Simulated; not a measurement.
**AlP (F-43m): least direct gap against volume**

The cell of AlP (F-43m) is scaled evenly and the response computed anew at each volume, on one mesh.

Symmetry: F-43m, No. 216, cubic system. Conventional cell: a = 5.451 Å, b = 5.451 Å, c = 5.451 Å, α = 90.00°, β = 90.00°, γ = 90.00°. P on site c is surrounded by 4 Al at 2.36 Å. Al on site a is surrounded by 4 P at 2.36 Å.

Method: PBE, independent particles, k-mesh 8×8×8 with interpolation inside its cells, Gaussian parameter 0.1 eV.

Launch of the response step: `dft run input.yaml --threads 4 --pin off --max-ram 8192MiB --backend cpu --events-out ev --progress --plain --runs-dir out`. The series took 18 s in all, on 4 threads of Arm Neoverse V1 (shared host).

```tsv
V/V₀	V (Å³, primitive cell)	least direct gap (eV)
0.94	38.06	3.679
0.96	38.87	3.681
0.98	39.68	?
1.00	40.49	3.350
1.02	41.30	3.181
1.04	42.11	3.017
1.06	42.92	2.857
```

For small changes the quantity should be close to linear in ln V.

Working, on the rows shown:

| x = ln(V/V₀) | y = least direct gap |
| --- | --- |
| -0.0618754 | 3.679 |
| -0.040822 | 3.681 |
| 0 | 3.35 |
| 0.0198026 | 3.181 |
| 0.0392207 | 3.017 |
| 0.0582689 | 2.857 |

Means: x̄ = 0.0024325, ȳ = 3.2942. Σ(x − x̄)(y − ȳ) = -0.07819, Σ(x − x̄)² = 0.01079. Slope = -0.07819 / 0.01079 = -7.25; intercept = ȳ − slope · x̄ = 3.3118. The line misses the rows shown by up to 0.081 eV, in a bent pattern, so a parabola y = c₀ + c₁x + c₂x² is fitted. The sums Σx = 0.01459485, Σx² = 0.010820675, Σx³ = -3.8985522e-05, Σx⁴ = 3.1482784e-05, Σy = 19.765, Σxy = -0.030110053 and Σx²y = 0.035808069 in the three normal equations give c₀ = 3.3606, c₁ = -7.412, c₂ = -26.83; the parabola misses the rows by at most 0.063 eV.

Task: What does the fit predict for the withheld row, and how well does it do?

Result: At x = -0.020203 the parabola gives y = 3.4994 eV. The run gave 3.524 eV, so the interpolation is off by 0.025 eV, 3 % of the range in the table.

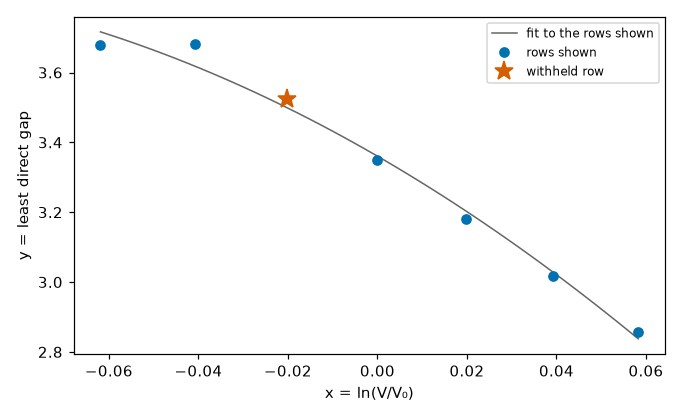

Between the rows on either side of x = 0 the slope is (3.181 − 3.524) / (0.019803 − (-0.020203)) = -8.574. That is a volume deformation potential of -8.6 eV: the least direct gap on this mesh widens by 86 meV for each per cent of compression. The slopes between neighbouring rows jump (0.095, -7.6, -8.6, -8.5, -8.4, -8.4), which marks a change of the band edge or numerical noise, so this slope is rough. The cell comes from an older database entry, whose edges can be off by a per cent or so. PBE gaps are as a rule too small.

[Logs are printed without paths, hosts, clocks, repeated set-up lines and the standing remarks that a program may print on its own settings, such as how far it seeks lower states.]
